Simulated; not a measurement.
Geometry relaxation, with input and output: LiHf32N16 (part 1 of 3)

LiHf32N16 (defect cell, 49 atoms in the cell), computed with DFT PBE, scalar-relativistic, plane waves, PAW, spin-polarised.

The structure derives from a Materials Project entry.

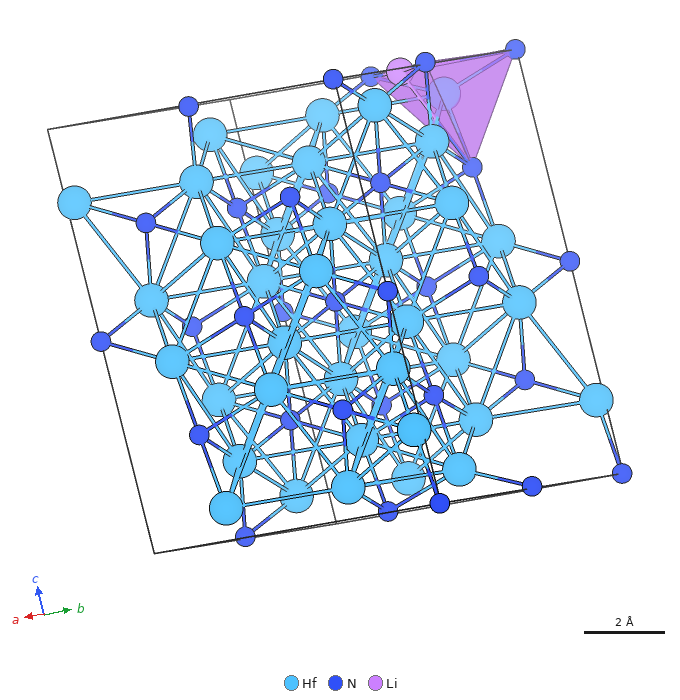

**Figure 1.** The input geometry (polyhedral view of the cell of the calculation, seen at an oblique angle; polyhedra are completed across the faces of the cell). An atom can appear more than once, as a periodic image.

The input:
```yaml
crystal:
  lattice:
    - [5.313124, 5.313124, -3.242098]
    - [-5.313124, 5.313124, 3.242098]
    - [5.313124, -5.313124, 9.726295]
  atoms:
    - { symbol: Hf, position: [0.2951137376, 0.0768869221, 0.0772151472], spin: 0.5 }
    - { symbol: Hf, position: [0.295536, 0.323884, 0.323884] }
    - { symbol: Hf, position: [0.795536, 0.573884, 0.073884] }
    - { symbol: Hf, position: [0.295536, 0.573884, 0.573884] }
    - { symbol: Hf, position: [0.2926855485, 0.8258323094, 0.8240622149], spin: 0.5 }
    - { symbol: Hf, position: [0.795536, 0.823884, 0.323884] }
    - { symbol: Hf, position: [0.795536, 0.073884, 0.573884] }
    - { symbol: Hf, position: [0.795536, 0.323884, 0.823884] }
    - { symbol: Hf, position: [0.2019875207, 0.6810995003, 0.1787869388], spin: 0.5 }
    - { symbol: Hf, position: [0.204464, 0.926116, 0.426116] }
    - { symbol: Hf, position: [0.204464, 0.176116, 0.676116] }
    - { symbol: Hf, position: [0.704464, 0.176116, 0.176116] }
    - { symbol: Hf, position: [0.704464, 0.426116, 0.426116] }
    - { symbol: Hf, position: [0.2081825611, 0.4280191432, 0.9266354615], spin: 0.5 }
    - { symbol: Hf, position: [0.704464, 0.676116, 0.676116] }
    - { symbol: Hf, position: [0.704464, 0.926116, 0.926116] }
    - { symbol: Hf, position: [0.0, 0.278348, 0.073884] }
    - { symbol: Hf, position: [0.0, 0.528348, 0.323884] }
    - { symbol: Hf, position: [0.5040235497, 0.775500814, 0.0716188224], spin: 0.5 }
    - { symbol: Hf, position: [0.0, 0.778348, 0.573884] }
    - { symbol: Hf, position: [0.0, 0.028348, 0.823884] }
    - { symbol: Hf, position: [0.5, 0.028348, 0.323884] }
    - { symbol: Hf, position: [0.5, 0.278348, 0.573884] }
    - { symbol: Hf, position: [0.5, 0.528348, 0.823884] }
    - { symbol: Hf, position: [0.0, 0.971652, 0.176116] }
    - { symbol: Hf, position: [0.0, 0.221652, 0.426116] }
    - { symbol: Hf, position: [0.5, 0.471652, 0.176116] }
    - { symbol: Hf, position: [0.0, 0.471652, 0.676116] }
    - { symbol: Hf, position: [0.0061111636, 0.7235119595, 0.9281229714], spin: 0.5 }
    - { symbol: Hf, position: [0.5, 0.721652, 0.426116] }
    - { symbol: Hf, position: [0.5, 0.971652, 0.676116] }
    - { symbol: Hf, position: [0.5, 0.221652, 0.926116] }
    - { symbol: "N", position: [-0.0023833659, -0.005630526, 0.0002341246] }
    - { symbol: "N", position: [0.0, 0.25, 0.25] }
    - { symbol: "N", position: [0.5083906161, 0.504497052, 0.0047579347] }
    - { symbol: "N", position: [0.0, 0.5, 0.5] }
    - { symbol: "N", position: [0.0010809579, 0.7537240476, 0.7512580532] }
    - { symbol: "N", position: [0.4974502932, 0.7483614778, 0.2491740077] }
    - { symbol: "N", position: [0.5, 0.0, 0.5] }
    - { symbol: "N", position: [0.5, 0.25, 0.75] }
    - { symbol: "N", position: [0.0021310225, 0.4914503512, -0.0040549375] }
    - { symbol: "N", position: [0.0, 0.75, 0.25] }
    - { symbol: "N", position: [0.0, 0.0, 0.5] }
    - { symbol: "N", position: [0.5014267118, 0.0021247833, 0.004455914] }
    - { symbol: "N", position: [0.5, 0.25, 0.25] }
    - { symbol: "N", position: [0.0, 0.25, 0.75] }
    - { symbol: "N", position: [0.5, 0.5, 0.5] }
    - { symbol: "N", position: [0.5, 0.75, 0.75] }
    - { symbol: Li, position: [0.2452309822, 0.7476822791, 0.9943024548], spin: 0.5 }
magnetization:
  spin_polarized: true
basis:
  ecutwfc: 420
  fft_grid_basis: typed
kpoints:
  mp_grid: { grid: [2, 2, 2] }
hamiltonian:
  xc: pbe
  pseudopotentials: { kind: paw }
scf:
  occupations: { method: gaussian, width: 0.05 }
output:
  forces: true
  stress: false
  eigenvalues: false
  bader: false
  write_density: false
  volumetric_format: npy
  populations: true
relax:
  adjacent_minimum: "off"
  max_steps: 30
  f_tol: 0.05
```

Run on 8 threads of Intel Xeon (Sapphire Rapids), 32 GiB of memory available, shared host.

Launch command:
```bash
dft run input.yaml --threads 8 --pin off --max-ram 16384MiB --backend cpu --events-out ev --progress --plain --runs-dir out
```

What the program printed:
```
settings of this run that can trade accuracy for cost: output.eigenvalues: false. Do not mix this run's numbers with those of runs without the same settings; the input reference describes each key
Engine: dft, x86_64-unknown-linux-gnu
Pseudopotentials: kind: paw
Pseudopotential: Hf, paw, valence charge 26, recommended cutoff 420 eV (normal), Hf.paw
Pseudopotential: N, paw, valence charge 5, recommended cutoff 420 eV (normal), N.paw
Pseudopotential: Li, paw, valence charge 3, recommended cutoff 420 eV (normal), Li.paw
Functional definition: PBE
  parameter kappa = 0.804
  parameter beta = 0.06672455060314922
  exchange = pbe_x(kappa = kappa, mu = beta*pi^2/3)
  correlation = pbe_c(beta = beta)
Crystal: 49 atoms, lattice volume = 732.177 Å³
Basis set: ecut = 420 eV, 14327 PW (Γ), exchange–correlation on 120×120×180 points (8 copies of the dense FFT grid, shifted against one another)
Bands: 552, of which v1, the nominal top of the filled ones, is band 458 counted from 1 (457 counted from 0)
Symmetry: 1 space group operations
Space group: P1 (ITA 1), of the structure as read, at distance tolerance 9.0e-5 Å
Magnetic group: BNS 1.1 (UNI 1), of the structure as read, at distance tolerance 9.0e-5 Å
k-points: 8
Non-local potential: Hf, projectors of the file, l = 0: 3, l = 1: 2, l = 2: 2, l = 3: 3
Non-local potential: N, projectors of the file, l = 0: 2, l = 1: 2, l = 2: 1
Non-local potential: Li, projectors of the file, l = 0: 3, l = 1: 2, l = 2: 1
PAW form: soft (Blöchl's): semilocal exchange-correlation on the pseudo side does not see the compensation charge
PAW one-centre angular grid: Hf, 590 points (default); XC on 64 Gauss nodes
PAW one-centre angular grid: N, 110 points (default); XC on 64 Gauss nodes
PAW one-centre angular grid: Li, 110 points (default); XC on 64 Gauss nodes
Initial density: superposition of atomic densities (chi_scale 0.1, normalization cell, long waves kept (reshape's long-wave potential 0.07 eV rms))
Starting moments: Σ|m| = 3.5 μB on 7 of 49 sites
Initial wavefunctions: pseudopotential atomic-orbital guess
Functional: x = pbe(κ = 0.804, μ = 0.2195149727645171), c = pbe(β = 0.06672455060314922)
SCF iter   1: F=—  HF=-509486.066599 eV  |F-HF|=—  |Δ(HF+E_count)|=         —  Δρ=2.36e-2 (↑2.27e-2 ↓2.36e-2)  dr2=3.33e1  dr2_m=1.17e-1  M=0.644 μB ∫|m|=1.453 μB  β_m=0.30  ethr=3.10e-3  ⟨swp⟩=5.3  Hψ=25763  notcnv=0  defer=386
Mixer restart at iter 1: flushing history
preconditioner: auto → Kerker (q_TF=auto, 2.832 Å⁻¹)  [metal: Δε(μ)=0.001 eV  Ē_g=17.589 eV  σ=0.050 eV  W_gap=0.01  n_scr=288 (ndim 8)  ℏωp=40.0 eV  f_vac=0.000  D(μ)=17.11/eV (n_scr^D=108)]
spin=Collinear: Kerker preconditioning applied to the charge; magnetization (m = ρ↑ − ρ↓) channel mixes plain (no charge-response kernel on spin).
SCF iter   2: F=—  HF=-509485.304826 eV  |F-HF|=—  |Δ(HF+E_count)|=   7.62e-1  Δρ=1.77e-2 (↑1.67e-2 ↓1.77e-2)  dr2=2.20e1  dr2_m=6.41e-2  M=0.606 μB ∫|m|=1.267 μB  β_m=0.65  ethr=3.10e-3  ⟨swp⟩=1.9  Hψ=10194  notcnv=0  defer=998
SCF iter   3: F=—  HF=-509483.439110 eV  |F-HF|=—  |Δ(HF+E_count)|=    1.87e0  Δρ=3.19e-3 (↑2.87e-3 ↓3.19e-3)  dr2=1.21e0  dr2_m=3.32e-3  M=0.140 μB ∫|m|=0.435 μB  β_m=0.60  ethr=2.40e-3  ⟨swp⟩=2.0  Hψ=9803  notcnv=0  defer=1365
SCF iter   4: F=—  HF=-509483.318564 eV  |F-HF|=—  |Δ(HF+E_count)|=   1.21e-1  Δρ=2.58e-3 (↑2.58e-3 ↓2.44e-3)  dr2=1.90e-1  dr2_m=1.57e-3  M=0.078 μB ∫|m|=0.259 μB  β_m=0.64  ethr=1.32e-4  ⟨swp⟩=2.4  Hψ=15354  notcnv=0  defer=1344
SCF iter   5: F=—  HF=-509483.482236 eV  |F-HF|=—  |Δ(HF+E_count)|=         —  Δρ=1.47e-3 (↑1.47e-3 ↓1.21e-3)  dr2=1.03e-1  dr2_m=5.53e-4  M=0.048 μB ∫|m|=0.149 μB  β_m=0.64  ethr=2.07e-5  ⟨swp⟩=2.0  Hψ=15730  notcnv=0  defer=1344
SCF iter   6: F=—  HF=-509483.490436 eV  |F-HF|=—  |Δ(HF+E_count)|=   8.20e-3  Δρ=8.72e-4 (↑8.72e-4 ↓6.94e-4)  dr2=4.42e-2  dr2_m=2.41e-4  M=0.037 μB ∫|m|=0.101 μB  β_m=0.82  ethr=1.13e-5  ⟨swp⟩=2.0  Hψ=15729  notcnv=0  defer=1344
SCF iter   7: F=—  HF=-509483.479952 eV  |F-HF|=—  |Δ(HF+E_count)|=   1.05e-2  Δρ=2.65e-4 (↑2.50e-4 ↓2.65e-4)  dr2=5.94e-3  dr2_m=5.53e-6  M=0.010 μB ∫|m|=0.022 μB  β_m=0.88  ethr=4.83e-6  ⟨swp⟩=2.0  Hψ=16164  notcnv=0  defer=1344
SCF iter   8: F=—  HF=-509483.480351 eV  |F-HF|=—  |Δ(HF+E_count)|=   4.00e-4  Δρ=1.06e-4 (↑1.06e-4 ↓1.04e-4)  dr2=4.70e-4  dr2_m=1.42e-6  M=0.004 μB ∫|m|=0.010 μB  β_m=0.77  ethr=6.49e-7  ⟨swp⟩=2.1  Hψ=15952  notcnv=0  defer=1344
SCF iter   9: F=—  HF=-509483.479813 eV  |F-HF|=—  |Δ(HF+E_count)|=   5.39e-4  Δρ=6.46e-5 (↑6.46e-5 ↓6.29e-5)  dr2=2.34e-4  dr2_m=6.26e-7  M=0.002 μB ∫|m|=0.006 μB  β_m=0.71  ethr=5.14e-8  ⟨swp⟩=3.1  Hψ=19677  notcnv=0  defer=1344
SCF iter  10: F=-509483.479714 eV  HF=-509483.479750 eV  |F-HF|=3.55e-5  |Δ(HF+E_count)|=   6.29e-5  Δρ=2.23e-5 (↑2.23e-5 ↓2.13e-5)  dr2=3.72e-5  dr2_m=9.31e-8  M=0.001 μB ∫|m|=0.003 μB  ethr=6.83e-9  ⟨swp⟩=3.2  Hψ=34964  notcnv=0
WARN: the starting moments were not kept: the SCF closed with an absolute magnetisation of 2.9e-3 μB, where they sum to 3.5 μB in size (7 sites). That is at most 0.1 of that sum. Measured as dr2_m measures the in/out step, that magnetisation stands 7.5e-8 eV from none, at or under the dr2_threshold of 6.3e-5 eV: it is no larger than a step whose dr2_m would equal this threshold. The system may hold no moment; this SCF shows only that its start led to no more than that. To try another start: raise the starting moments (crystal.atoms[].spin, magnetization.per_species, magnetization.initial_magnetization, or on a non-collinear deck that types none of these the spinor_matrix: blocks that start its atoms; where the total moment is fixed, keep their sum and leave initial_magnetization as it is; typed ones take the place of any that the run laid by itself, positive ones on a crystal's lanthanoids without a Hubbard term where scf.initial_density.shell_occupations: [] is typed) or, if the notice of its spin-set hold's release reads "site moments contracting" or "site moments show no strong build", lengthen the hold (scf.mixing.spin_hold: { on: { confirm: 4 } }). Each may lead to a state that holds a moment. A second SCF, from the converged charge density, with the starting moments and any scf.initial_density.shell_occupations laid on it anew, would have followed, and was not run: the deck does not ask for one (magnetization.retry_lost_moments is false, the default). To let it run, set magnetization.retry_lost_moments: true and run the deck again, where that key's refused combinations let it; where memory then withholds it, that run's warning says so.
SCF 1 converged in 10 iterations: F = -509483.479714 eV  dr2 = 3.72e-5
  greatest PAW one-centre occupation: 1.001 electrons in one spin orbital (limit 2), on the Li atom at site 48 (counted from 0), in its partial waves of l = 0
relax step   1: F+E_penalty+E_count = -509483.47971430 eV  Δ(F+E_penalty+E_count) = +0.000e0 eV  max|allowed force component| = 5.323e0 eV/Å  Δτ_max = 0.0000 Å  (10 SCF iters, dr2 threshold 6.25e-5 eV, accepted)
Initial density: handed on by an earlier stage of this run
Starting moments: Σ|m| = 3.5 μB on 7 of 49 sites; this step starts from the density that it was given
Initial wavefunctions: those handed on with the density
iter 1 solved again at ethr=5.40e-4 eV; its pass at ethr=3.10e-3 eV (dr2=4.94e0 eV) is discarded
SCF iter   1: F=—  HF=-509485.685388 eV  |F-HF|=—  |Δ(HF+E_count)|=         —  Δρ=8.28e-3 (↑8.28e-3 ↓6.79e-3)  dr2=4.87e0  dr2_m=1.29e-1  M=-0.013 μB ∫|m|=0.131 μB  β_m=0.30  ethr=5.40e-4  ⟨swp⟩=1.0  Hψ=36021  notcnv=0  defer=1097
preconditioner: auto → Resta (q_TF=auto, 2.832 Å⁻¹)  ε∞=6.1  [insulator: Δε(μ)=0.057 eV  Ē_g=17.764 eV  σ=0.050 eV  W_gap=0.53  n_scr=288 (ndim 8)  ℏωp=40.0 eV  f_vac=0.000  D(μ)=15.45/eV (n_scr^D=92)  ε∞_Penn≈6.1]
spin=Collinear: Resta preconditioning applied to the charge; magnetization (m = ρ↑ − ρ↓) channel mixes plain (no charge-response kernel on spin).
SCF iter   2: F=—  HF=-509485.269381 eV  |F-HF|=—  |Δ(HF+E_count)|=   4.16e-1  Δρ=5.65e-3 (↑5.65e-3 ↓4.29e-3)  dr2=1.23e0  dr2_m=6.90e-2  M=-0.010 μB ∫|m|=0.097 μB  β_m=0.46  ethr=5.32e-4  ⟨swp⟩=2.0  Hψ=9090  notcnv=0  defer=1352
SCF iter   3: F=—  HF=-509485.083780 eV  |F-HF|=—  |Δ(HF+E_count)|=   1.86e-1  Δρ=2.13e-3 (↑2.13e-3 ↓1.57e-3)  dr2=1.50e-1  dr2_m=1.05e-2  M=-0.004 μB ∫|m|=0.045 μB  β_m=0.52  ethr=1.34e-4  ⟨swp⟩=2.1  Hψ=15801  notcnv=0  defer=1352
SCF iter   4: F=—  HF=-509485.067402 eV  |F-HF|=—  |Δ(HF+E_count)|=   1.64e-2  Δρ=7.80e-4 (↑7.80e-4 ↓6.60e-4)  dr2=4.98e-2  dr2_m=1.40e-3  M=-0.002 μB ∫|m|=0.021 μB  β_m=0.53  ethr=1.64e-5  ⟨swp⟩=2.0  Hψ=16000  notcnv=0  defer=1352
SCF iter   5: F=—  HF=-509485.063725 eV  |F-HF|=—  |Δ(HF+E_count)|=   3.68e-3  Δρ=2.25e-4 (↑2.13e-4 ↓2.25e-4)  dr2=2.86e-3  dr2_m=3.76e-5  M=-0.001 μB ∫|m|=0.008 μB  β_m=0.53  ethr=5.44e-6  ⟨swp⟩=2.0  Hψ=15189  notcnv=0  defer=1352
SCF iter   6: F=—  HF=-509485.063446 eV  |F-HF|=—  |Δ(HF+E_count)|=   2.79e-4  Δρ=1.10e-4 (↑1.05e-4 ↓1.10e-4)  dr2=3.30e-4  dr2_m=2.61e-6  M=-0.000 μB ∫|m|=0.005 μB  β_m=0.59  ethr=3.12e-7  ⟨swp⟩=2.1  Hψ=14810  notcnv=0  defer=1344
SCF iter   7: F=—  HF=-509485.063506 eV  |F-HF|=—  |Δ(HF+E_count)|=   5.98e-5  Δρ=4.58e-5 (↑4.58e-5 ↓4.58e-5)  dr2=8.07e-5  dr2_m=2.38e-7  M=-0.000 μB ∫|m|=0.003 μB  β_m=0.68  ethr=3.60e-8  ⟨swp⟩=2.0  Hψ=16089  notcnv=0  defer=1344
SCF iter   8: F=-509485.063489 eV  HF=-509485.063507 eV  |F-HF|=1.85e-5  |Δ(HF+E_count)|=   1.46e-6  Δρ=1.68e-5 (↑1.68e-5 ↓1.58e-5)  dr2=2.03e-5  dr2_m=5.06e-8  M=-0.000 μB ∫|m|=0.001 μB  ethr=8.82e-9  ⟨swp⟩=2.6  Hψ=30028  notcnv=0
the starting moments were not kept: the SCF closed with an absolute magnetisation of 1.3e-3 μB, where they sum to 3.5 μB in size (7 sites). That is at most 0.1 of that sum. Measured as dr2_m measures the in/out step, that magnetisation stands 2.7e-8 eV from none, at or under the dr2_threshold of 1.0e-4 eV: it is no larger than a step whose dr2_m would equal this threshold.
SCF 2 converged in 8 iterations: F = -509485.063489 eV  dr2 = 2.03e-5
relax step   2: F+E_penalty+E_count = -509485.06348872 eV  Δ(F+E_penalty+E_count) = -1.584e0 eV  max|allowed force component| = 2.807e0 eV/Å  Δτ_max = 0.1988 Å  (8 SCF iters, dr2 threshold 1.00e-4 eV, accepted)
[... from here on the SCF iterations and repeated set-up lines of each step are left out, up to the last step ...]
SCF 3 converged in 9 iterations: F = -509486.024869 eV  dr2 = 3.83e-5
relax step   3: F+E_penalty+E_count = -509486.02486947 eV  Δ(F+E_penalty+E_count) = -9.614e-1 eV  max|allowed force component| = 6.045e-1 eV/Å  Δτ_max = 0.2000 Å  (9 SCF iters, dr2 threshold 1.00e-4 eV, accepted)
SCF 4 converged in 11 iterations: F = -509485.767234 eV  dr2 = 1.55e-5
relax step   4: F+E_penalty+E_count = -509485.76723411 eV  Δ(F+E_penalty+E_count) = +2.576e-1 eV  max|allowed force component| = 4.828e-1 eV/Å  Δτ_max = 0.1713 Å  (11 SCF iters, dr2 threshold 2.28e-5 eV, rejected (line search))
SCF 5 converged in 13 iterations: F = -509486.120689 eV  dr2 = 5.84e-8
relax step   5: F+E_penalty+E_count = -509486.12068863 eV  Δ(F+E_penalty+E_count) = -9.582e-2 eV  max|allowed force component| = 1.269e-1 eV/Å  Δτ_max = 0.0575 Å  (13 SCF iters, accepted)
SCF 6 converged in 12 iterations: F = -509486.129198 eV  dr2 = 4.03e-8
relax step   6: F+E_penalty+E_count = -509486.12919754 eV  Δ(F+E_penalty+E_count) = -8.509e-3 eV  max|allowed force component| = 5.205e-2 eV/Å  Δτ_max = 0.0252 Å  (12 SCF iters, accepted)
SCF 7 converged in 11 iterations: F = -509486.131042 eV  dr2 = 3.43e-8
relax step   7: F+E_penalty+E_count = -509486.13104185 eV  Δ(F+E_penalty+E_count) = -1.844e-3 eV  max|allowed force component| = 2.241e-2 eV/Å  Δτ_max = 0.0069 Å  (11 SCF iters, accepted)
SCF 8 converged in 9 iterations: F = -509486.131327 eV  dr2 = 1.33e-8
relax step   8: F+E_penalty+E_count = -509486.13132691 eV  Δ(F+E_penalty+E_count) = -2.851e-4 eV  max|allowed force component| = 1.266e-2 eV/Å  Δτ_max = 0.0029 Å  (9 SCF iters, accepted)
SCF 9 converged in 9 iterations: F = -509486.131469 eV  dr2 = 7.81e-9
relax step   9: F+E_penalty+E_count = -509486.13146923 eV  Δ(F+E_penalty+E_count) = -1.423e-4 eV  max|allowed force component| = 1.744e-2 eV/Å  Δτ_max = 0.0050 Å  (9 SCF iters, accepted)
SCF 10 converged in 9 iterations: F = -509486.131648 eV  dr2 = 2.23e-8
relax step  10: F+E_penalty+E_count = -509486.13164770 eV  Δ(F+E_penalty+E_count) = -1.785e-4 eV  max|allowed force component| = 2.707e-2 eV/Å  Δτ_max = 0.0098 Å  (9 SCF iters, accepted)
SCF 11 converged in 10 iterations: F = -509486.132273 eV  dr2 = 3.06e-8
relax step  11: F+E_penalty+E_count = -509486.13227310 eV  Δ(F+E_penalty+E_count) = -6.254e-4 eV  max|allowed force component| = 5.301e-2 eV/Å  Δτ_max = 0.0359 Å  (10 SCF iters, accepted)
SCF 12 converged in 10 iterations: F = -509486.126188 eV  dr2 = 1.57e-6
relax step  12: F+E_penalty+E_count = -509486.12618764 eV  Δ(F+E_penalty+E_count) = +6.085e-3 eV  max|allowed force component| = 2.296e-1 eV/Å  Δτ_max = 0.1951 Å  (10 SCF iters, dr2 threshold 2.81e-6 eV, rejected (line search))
SCF 13 converged in 14 iterations: F = -509486.133623 eV  dr2 = 2.91e-8
```

The run behind this (49 atoms in its input) took 30 min of wall time on 8 threads of Intel Xeon Platinum 8488C (Sapphire Rapids). The machine was shared, so the time is rough. The program was a development build.
